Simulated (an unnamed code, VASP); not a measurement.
# Cross-check of AlAs between VASP and the unnamed code

Wanted: the spread between two codes on one cell, functional and k mesh.

Method: plane waves, with VASP 6.6.1 beside it; zone-centre phonons at PBEsol, in the unnamed code.

### Step 1. Set-up

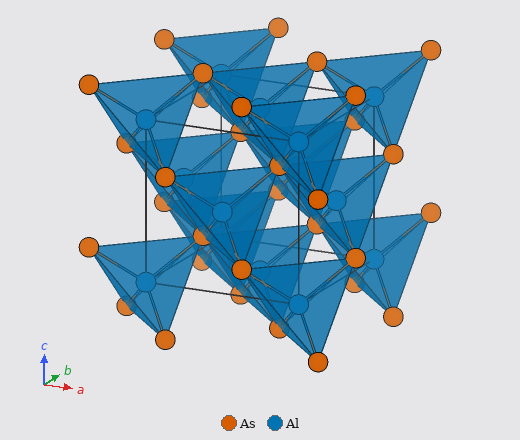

Start, viewed from a free direction; arsenic orange, aluminium blue. This picture shows the conventional cell, with its axes. Some periodic images of atoms are drawn too.

### Step 2. VASP: zone-centre phonons, PBEsol

Second derivatives magnify differences that forces hide, and they need a tight electronic threshold.

Lines of VASP's logs that name or quote its potential files are left out.

INCAR reads:

```
SYSTEM = AlAs
PREC = Accurate
ENCUT = 450
EDIFF = 1E-08
NELM = 100
ISMEAR = 0
SIGMA = 0.03
LREAL = .FALSE.
ALGO = Normal
GGA = PS
NBANDS = 10
LORBIT = 11
LWAVE = .FALSE.
LCHARG = .FALSE.
KPAR = 8
IBRION = 8
LEPSILON = .TRUE.
LPEAD = .TRUE.
ISIF = 2
```

POSCAR reads:

```
AlAs
1.0
    0.0000000000      2.8407911667      2.8407911667
    2.8407911667      0.0000000000      2.8407911667
    2.8407911667      2.8407911667      0.0000000000
As Al
1 1
Direct
    0.7500000000      0.7500000000      0.7500000000
    0.0000000000      0.0000000000      0.0000000000
```

KPOINTS reads:

```
Automatic mesh
0
Gamma
10 10 10
0 0 0
```

The projector-augmented-wave data sets are As and Al (PBE family, release 64).

On the command line:

```sh
> mpirun -np 8 vasp_std
```

Numbers of over 12 decimals in the logs are rounded to 6 here.

The log of the run:

```text
[banner, memory and clock lines left out]
running    8 mpi-ranks, on    1 nodes
 distrk:  each k-point on    1 cores,    8 groups
 distr:  one band on    1 cores,    1 groups

 POSCAR found type information on POSCAR AsAl
 POSCAR found :  2 types and       2 ions
|                                                                             |
|           W    W    AA    RRRRR   N    N  II  N    N   GGGG   !!!           |
|           W    W   A  A   R    R  NN   N  II  NN   N  G    G  !!!           |
|           W    W  A    A  R    R  N N  N  II  N N  N  G       !!!           |
|           W WW W  AAAAAA  RRRRR   N  N N  II  N  N N  G  GGG   !            |
|           WW  WW  A    A  R   R   N   NN  II  N   NN  G    G                |
|           W    W  A    A  R    R  N    N  II  N    N   GGGG   !!!           |
|                                                                             |
|     For optimal performance we recommend to set                             |
|       NCORE = 2 up to number-of-cores-per-socket                            |
|     NCORE specifies how many cores store one orbital (NPAR=cpu/NCORE).      |
|     This setting can greatly improve the performance of VASP for DFT.       |
|     The default, NCORE=1 might be grossly inefficient on modern             |
|     multi-core architectures or massively parallel machines. Do your        |
|     Unfortunately you need to use the default for GW and RPA                |
|     calculations (for HF NCORE is supported but not extensively tested      |
|     yet).                                                                   |
|                                                                             |

|                                                                             |
|               ----> ADVICE to this user running VASP <----                  |
|                                                                             |
|     You enforced a specific xc type in the INCAR file but a different       |
|     [... a line on the potential file left out ...]
|     I HOPE YOU KNOW WHAT YOU ARE DOING!                                     |
|                                                                             |

 LDA part: xc-table for (Slater+PW92), standard interpolation
 POSCAR, INCAR and KPOINTS ok, starting setup
 FFT: planning ... GRIDC
 FFT: planning ... GRID_SOFT
 FFT: planning ... GRID
 WAVECAR not read
 entering main loop
       N       E                     dE             d eps       ncg     rms          rms(c)
DAV:   1     0.105857714162E+02    0.10586E+02   -0.27757E+03   948   0.526E+02
DAV:   2    -0.950741297813E+01   -0.20093E+02   -0.19099E+02  1260   0.832E+01
DAV:   3    -0.103254664616E+02   -0.81805E+00   -0.81657E+00  1200   0.173E+01
DAV:   4    -0.103306887609E+02   -0.52223E-02   -0.52221E-02  1128   0.159E+00
DAV:   5    -0.103307657756E+02   -0.77015E-04   -0.77014E-04  1114   0.187E-01    0.324E+00
DAV:   6    -0.101127803942E+02    0.21799E+00   -0.36600E-01  1004   0.232E+00    0.184E+00
DAV:   7    -0.100669418864E+02    0.45839E-01   -0.17485E-01  1114   0.172E+00    0.650E-01
DAV:   8    -0.100651684446E+02    0.17734E-02   -0.11101E-02   996   0.522E-01    0.941E-02
DAV:   9    -0.100651845626E+02   -0.16118E-04   -0.50641E-04  1070   0.129E-01    0.466E-02
DAV:  10    -0.100652334288E+02   -0.48866E-04   -0.61439E-05  1050   0.464E-02    0.605E-03
DAV:  11    -0.100652350133E+02   -0.15845E-05   -0.45844E-06  1142   0.111E-02    0.523E-03
DAV:  12    -0.100652349337E+02    0.79611E-07   -0.17717E-06  1028   0.587E-03    0.317E-03
DAV:  13    -0.100652349323E+02    0.13731E-08   -0.17563E-07  1022   0.200E-03    0.117E-03
DAV:  14    -0.100652349427E+02   -0.10344E-07   -0.37240E-08  1024   0.877E-04    0.186E-04
DAV:  15    -0.100652349390E+02    0.36763E-08   -0.54029E-10   526   0.166E-04
   1 F= -.10065235E+02 E0= -.10065235E+02  d E =-.106369E-15
 Linear response reoptimize wavefunctions to high precision
DAV:   1    -0.100652349366E+02    0.24388E-08   -0.86965E-11   562   0.582E-05
DAV:   2    -0.100652349366E+02   -0.98339E-11   -0.85053E-12   528   0.219E-05
 Linear response to external field (no local field effect), progress :
  Direction:   1
       N       E                     dE             d eps       ncg     rms          rms(c)
RMM:   1    -0.138198071511E+01   -0.13820E+01   -0.59445E+00   546   0.354E+00
RMM:   2    -0.141339570925E+01   -0.31415E-01   -0.15018E-02   564   0.634E-01
RMM:   3    -0.141351315355E+01   -0.11744E-03   -0.19961E-04   564   0.768E-02
RMM:   4    -0.141351501576E+01   -0.18622E-05   -0.66341E-06   564   0.137E-02
RMM:   5    -0.141351508608E+01   -0.70319E-07   -0.30788E-07   564   0.297E-03
RMM:   6    -0.141351508723E+01   -0.11449E-08   -0.89744E-09   549   0.648E-04
 change of polarisation eV/A/(eV/A) component  1 :     2.827     1.580     0.307
 dielectric tensor                  component  1 :    12.157     6.236     1.213
 Linear response to external field (no local field effect), progress :
  Direction:   2
       N       E                     dE             d eps       ncg     rms          rms(c)
RMM:   1    -0.144718978427E+01   -0.14472E+01   -0.62165E+00   556   0.361E+00
RMM:   2    -0.147977867104E+01   -0.32589E-01   -0.17811E-02   564   0.671E-01
[...]
Linear response to external field, progress :
  Direction:   1
       N       E                     dE             d eps       ncg     rms          rms(c)
RMM:   1    -0.113364588798E+01   -0.11336E+01   -0.47833E+00  1950   0.322E+00
RMM:   2    -0.116055948595E+01   -0.26914E-01   -0.13053E-02  2052   0.582E-01    0.147E+00
RMM:   3    -0.111168300287E+01    0.48876E-01   -0.35964E-02  5131   0.845E-01    0.820E-01
RMM:   4    -0.115269253469E+01   -0.41010E-01   -0.36886E-02  7195   0.906E-01    0.156E-01
RMM:   5    -0.116945644288E+01   -0.16764E-01   -0.11037E-03  5304   0.207E-01    0.225E-02
RMM:   6    -0.117004532020E+01   -0.58888E-03   -0.32425E-05  6672   0.316E-02    0.134E-02
RMM:   7    -0.117072485772E+01   -0.67954E-03   -0.71357E-06  5779   0.174E-02    0.121E-03
RMM:   8    -0.117073539517E+01   -0.10537E-04   -0.32197E-07  6510   0.211E-03    0.473E-04
RMM:   9    -0.117073156716E+01    0.38280E-05   -0.65585E-09  6329   0.893E-04    0.941E-05
RMM:  10    -0.117073436672E+01   -0.27996E-05    0.17216E-08  6320   0.160E-04    0.521E-05
RMM:  11    -0.117073318175E+01    0.11850E-05    0.18529E-08  4903   0.487E-05    0.507E-06
 change of polarisation eV/A/(eV/A) component  1 :     2.150     0.616     0.357
 dielectric tensor                  component  1 :     9.484     2.429     1.407
 Linear response to external field, progress :
  Direction:   2
       N       E                     dE             d eps       ncg     rms          rms(c)
RMM:   1    -0.113363725830E+01   -0.11336E+01   -0.47832E+00  1950   0.322E+00
RMM:   2    -0.116055907835E+01   -0.26922E-01   -0.13056E-02  2052   0.582E-01    0.147E+00
RMM:   3    -0.111168356855E+01    0.48876E-01   -0.36006E-02  5131   0.845E-01    0.820E-01
RMM:   4    -0.115269394304E+01   -0.41010E-01   -0.36931E-02  7195   0.906E-01    0.156E-01
RMM:   5    -0.116945664957E+01   -0.16763E-01   -0.11059E-03  5307   0.207E-01    0.225E-02
RMM:   6    -0.117004543921E+01   -0.58879E-03   -0.32802E-05  6671   0.316E-02    0.134E-02
RMM:   7    -0.117072475568E+01   -0.67932E-03   -0.72033E-06  5780   0.174E-02    0.121E-03
RMM:   8    -0.117073538023E+01   -0.10625E-04   -0.35108E-07  6512   0.211E-03    0.473E-04
RMM:   9    -0.117073151717E+01    0.38631E-05   -0.30769E-08  6334   0.892E-04    0.948E-05
RMM:  10    -0.117073431919E+01   -0.28020E-05   -0.41693E-08  6318   0.161E-04    0.521E-05
RMM:  11    -0.117073320665E+01    0.11125E-05    0.38716E-08  4842   0.478E-05    0.838E-06
 change of polarisation eV/A/(eV/A) component  2 :     0.543     2.150     0.351
 dielectric tensor                  component  2 :     2.144     9.484     1.386
 Linear response to external field, progress :
  Direction:   3
       N       E                     dE             d eps       ncg     rms          rms(c)
RMM:   1    -0.113371167660E+01   -0.11337E+01   -0.47839E+00  1950   0.322E+00
RMM:   2    -0.116055783460E+01   -0.26846E-01   -0.13059E-02  2052   0.582E-01    0.147E+00
RMM:   3    -0.111168240433E+01    0.48875E-01   -0.36016E-02  5132   0.845E-01    0.820E-01
RMM:   4    -0.115268935635E+01   -0.41007E-01   -0.36914E-02  7193   0.906E-01    0.156E-01
RMM:   5    -0.116945824983E+01   -0.16769E-01   -0.11035E-03  5304   0.207E-01    0.225E-02
RMM:   6    -0.117004466436E+01   -0.58641E-03   -0.32315E-05  6668   0.316E-02    0.134E-02
RMM:   7    -0.117072478755E+01   -0.68012E-03   -0.71181E-06  5777   0.173E-02    0.121E-03
RMM:   8    -0.117073536147E+01   -0.10574E-04   -0.32729E-07  6513   0.211E-03    0.473E-04
RMM:   9    -0.117073151756E+01    0.38439E-05   -0.25324E-08  6325   0.892E-04    0.946E-05
RMM:  10    -0.117073431765E+01   -0.28001E-05   -0.43089E-08  6322   0.161E-04    0.522E-05
RMM:  11    -0.117073319637E+01    0.11213E-05    0.36630E-08  4834   0.477E-05    0.807E-06
 change of polarisation eV/A/(eV/A) component  3 :     0.445     0.527     2.150
 dielectric tensor                  component  3 :     1.757     2.078     9.484
 Linear response DOF=           2
 Linear response progress:
  Degree of freedom:   1/  2
       N       E                     dE             d eps       ncg     rms          rms(c)
RMM:   1    -0.447570165897E-01   -0.44757E-01    0.87493E-02  7736   0.116E+00
RMM:   2    -0.449691690368E-01   -0.21215E-03   -0.97115E-04  5429   0.191E-01    0.853E-02
RMM:   3    -0.451216215740E-01   -0.15245E-03   -0.94293E-05  5614   0.416E-02    0.488E-02
RMM:   4    -0.455115228882E-01   -0.38990E-03   -0.78027E-05  5545   0.379E-02    0.617E-03
RMM:   5    -0.455045415155E-01    0.69814E-05   -0.55676E-06  5772   0.741E-03    0.211E-03
RMM:   6    -0.454988460927E-01    0.56954E-05   -0.50022E-08  5943   0.107E-03    0.129E-03
RMM:   7    -0.454952219082E-01    0.36242E-05   -0.90530E-08  5799   0.550E-04    0.162E-04
RMM:   8    -0.454949123346E-01    0.30957E-06   -0.38552E-08  5998   0.124E-04    0.341E-05
RMM:   9    -0.454950164770E-01   -0.10414E-06    0.83844E-09  5932   0.404E-05    0.677E-06
RMM:  10    -0.454950284950E-01   -0.12018E-07    0.10754E-08  6320   0.952E-06    0.415E-06
RMM:  11    -0.454950331929E-01   -0.46979E-08    0.19131E-08  5565   0.564E-06    0.123E-06
 first order change of Fermi-energy   0.14049E-02
 force on displaced ion       1 direction 1 :  -9.109   0.000   0.000
 Born effective charge ion    1 direction 1 :  -2.143   0.000   0.000
 Linear response progress:
  Degree of freedom:   2/  2
       N       E                     dE             d eps       ncg     rms          rms(c)
RMM:   1    -0.700459811191E-02   -0.70046E-02    0.12650E-03  8139   0.535E-01
RMM:   2    -0.594400216943E-02    0.10606E-02   -0.56537E-04  5326   0.134E-01    0.474E-02
RMM:   3    -0.586872797914E-02    0.75274E-04   -0.15579E-05  5604   0.278E-02    0.293E-02
RMM:   4    -0.582177088495E-02    0.46957E-04   -0.31931E-05  5462   0.229E-02    0.215E-03
RMM:   5    -0.581163598529E-02    0.10135E-04   -0.21374E-06  5780   0.313E-03    0.848E-04
RMM:   6    -0.580764763985E-02    0.39883E-05   -0.46122E-07  5714   0.119E-03    0.292E-04
RMM:   7    -0.580712811508E-02    0.51952E-06   -0.24323E-07  5799   0.338E-04    0.682E-05
RMM:   8    -0.580710838386E-02    0.19731E-07   -0.82355E-09  5875   0.690E-05    0.274E-05
RMM:   9    -0.580710271361E-02    0.56702E-08    0.21596E-08  5881   0.273E-05    0.402E-06
 first order change of Fermi-energy  -0.11395E-02
 force on displaced ion       2 direction 1 :  -9.112  -0.000  -0.000
 Born effective charge ion    2 direction 1 :   2.142   0.000   0.000
 Born effective charges drift removed
 Linear response finished
```

Hardware: 8 MPI ranks of Intel Xeon Platinum 8259CL at 2.50GHz (Skylake/Cascade Lake), shared host.

From OUTCAR (step 2):

```text
ion  position               nearest neighbor table
   1  0.750  0.750  0.750-   2 2.46   2 2.46   2 2.46   2 2.46
   2  0.000  0.000  0.000-   1 2.46   1 2.46   1 2.46   1 2.46

  LATTYP: Found a face centered cubic cell.
 ALAT       =     5.6815823334

 Subroutine GETGRP returns: Found 24 space group operations
 (whereof 24 operations were pure point group operations)

The static configuration has the point symmetry T_d .

 Found     47 irreducible k-points:

   k-points           NKPTS =     47   k-points in BZ     NKDIM =     47   number of bands    NBANDS=     10

   dimension x,y,z NGX =    28 NGY =   28 NGZ =   28
   dimension x,y,z NGXF=    56 NGYF=   56 NGZF=   56

   ENCUT  =  450.0 eV  33.07 Ry    5.75 a.u.   6.95  6.95  6.95*2*pi/ulx,y,z

   NELECT =       8.0000    total number of electrons

 k-points in reciprocal lattice and weights: Automatic mesh
   0.00000000  0.00000000  0.00000000       0.001
   0.10000000  0.00000000  0.00000000       0.008
   0.20000000  0.00000000  0.00000000       0.008
   0.30000000  0.00000000  0.00000000       0.008
   0.40000000  0.00000000  0.00000000       0.008
   0.50000000  0.00000000  0.00000000       0.004
   0.10000000  0.10000000  0.00000000       0.006
   0.20000000  0.10000000  0.00000000       0.024
   0.30000000  0.10000000  0.00000000       0.024
[...]
-0.30000000  0.40000000  0.20000000       0.024
  -0.30000000  0.50000000  0.20000000       0.012

 average (electrostatic) potential at core
       1 -49.5157       2 -76.0518

  Total        0.0010545      0.0010545      0.0010545      0.0000000      0.0000000     -0.0000000
  in kB        0.0368493      0.0368493      0.0368493      0.0000000      0.0000000     -0.0000000
  external PRESSURE =       0.0368493 kB  Pullay stress =       0.0000000 kB

  energy-cutoff  :      450.00
  volume of cell :       45.85
      direct lattice vectors                 reciprocal lattice vectors
     0.000000000  2.840791167  2.840791167    -0.176007306  0.176007306  0.176007306
     2.840791167  0.000000000  2.840791167     0.176007306 -0.176007306  0.176007306
     2.840791167  2.840791167  0.000000000     0.176007306  0.176007306 -0.176007306

 POSITION                                       TOTAL-FORCE (eV/Angst)
 -----------------------------------------------------------------------------------
      4.26119      4.26119      4.26119         0.000000      0.000000      0.000000
      0.00000      0.00000      0.00000        -0.000000     -0.000000     -0.000000
 -----------------------------------------------------------------------------------
    total drift:                               -0.000000     -0.000000     -0.000000

 MACROSCOPIC STATIC DIELECTRIC TENSOR (including local field effects in DFT)
 ------------------------------------------------------
           9.483591     0.000000     0.000000
          -0.000000     9.483591     0.000000
           0.000000     0.000000     9.483591
 ------------------------------------------------------

 PIEZOELECTRIC TENSOR (including local field effects)  for field in x, y, z        (C/m^2)
          XX          YY          ZZ          XY          YZ          ZX
  --------------------------------------------------------------------------------
  x     0.00000     0.00000     0.00000     0.00000     0.66953     0.00000
  y     0.00000    -0.00000     0.00000     0.00000     0.00000     0.66953
  z    -0.00000    -0.00000     0.00000     0.66953     0.00000     0.00000

 BORN EFFECTIVE CHARGES (including local field effects) (in |e|, cummulative output)
 ---------------------------------------------------------------------------------
 ion    1
    1    -2.14453     0.00000     0.00000
    2     0.00000    -2.14453     0.00000
    3    -0.00000    -0.00000    -2.14453
 ion    2
    1     2.14453    -0.00000    -0.00000
    2     0.00000     2.14453    -0.00000
    3     0.00000     0.00000     2.14453

 Eigenvectors and eigenvalues of the dynamical matrix
 ----------------------------------------------------

   1 f  =   10.595018 THz    66.570463 2PiTHz  353.411766 cm-1    43.817455 meV
             X         Y         Z           dx          dy          dz
      4.261187  4.261187  4.261187    -0.514504    0.000000    0.000000
      0.000000  0.000000  0.000000     0.857488   -0.000000    0.000000

   2 f  =   10.595018 THz    66.570463 2PiTHz  353.411766 cm-1    43.817455 meV
             X         Y         Z           dx          dy          dz
      4.261187  4.261187  4.261187     0.000000    0.000000   -0.514504
      0.000000  0.000000  0.000000     0.000000    0.000000    0.857488

   3 f  =   10.595018 THz    66.570463 2PiTHz  353.411766 cm-1    43.817455 meV
             X         Y         Z           dx          dy          dz
      4.261187  4.261187  4.261187     0.000000   -0.514504   -0.000000
      0.000000  0.000000  0.000000     0.000000    0.857488    0.000000

   4 f/i=    0.000679 THz     0.004267 2PiTHz    0.022653 cm-1     0.002809 meV
             X         Y         Z           dx          dy          dz
      4.261187  4.261187  4.261187     0.000000    0.000000    0.857488
      0.000000  0.000000  0.000000     0.000000    0.000000    0.514504

   5 f/i=    0.000679 THz     0.004267 2PiTHz    0.022653 cm-1     0.002809 meV
             X         Y         Z           dx          dy          dz
      4.261187  4.261187  4.261187    -0.430985   -0.741308    0.000000
      0.000000  0.000000  0.000000    -0.258597   -0.444795    0.000000

   6 f/i=    0.000679 THz     0.004267 2PiTHz    0.022653 cm-1     0.002809 meV
             X         Y         Z           dx          dy          dz
      4.261187  4.261187  4.261187     0.741308   -0.430985    0.000000
      0.000000  0.000000  0.000000     0.444795   -0.258597    0.000000

 MACROSCOPIC STATIC DIELECTRIC TENSOR IONIC CONTRIBUTION
 ------------------------------------------------------
           1.992193    -0.000000     0.000000
          -0.000000     1.992193     0.000000
           0.000000     0.000000     1.992193
 ------------------------------------------------------

 ELASTIC MODULI CONTR FROM IONIC RELAXATION (kBar)
 Direction    XX          YY          ZZ          XY          YZ          ZX
 --------------------------------------------------------------------------------
 XX          -0.0000      0.0000      0.0000      0.0000     -0.0000      0.0000
 YY           0.0000     -0.0000     -0.0000      0.0000      0.0000      0.0000
 ZZ           0.0000     -0.0000     -0.0000     -0.0000      0.0000      0.0000
 XY           0.0000      0.0000     -0.0000   -226.1014      0.0000      0.0000
 YZ          -0.0000      0.0000      0.0000      0.0000   -226.1014      0.0000
 ZX           0.0000      0.0000      0.0000      0.0000      0.0000   -226.1014
 --------------------------------------------------------------------------------

 PIEZOELECTRIC TENSOR IONIC CONTR  for field in x, y, z        (C/m^2)
          XX          YY          ZZ          XY          YZ          ZX
  --------------------------------------------------------------------------------
  x    -0.00000     0.00000     0.00000     0.00000    -0.63152     0.00000
  y     0.00000     0.00000     0.00000     0.00000     0.00000    -0.63152
  z     0.00000     0.00000    -0.00000    -0.63152    -0.00000    -0.00000
```

[end of part 1 of 2]

[Lines on the potential files, build, host, timing and source positions are cut from VASP's logs without a mark.]

[Logs are printed without paths, hosts, clocks, repeated set-up lines and the standing remarks that a program may print on its own settings, such as how far it seeks lower states.]

[Hosts, paths, dates, database ids (printed as entryN), source tags and the programs' standing remarks are cut or masked in the printed files.]
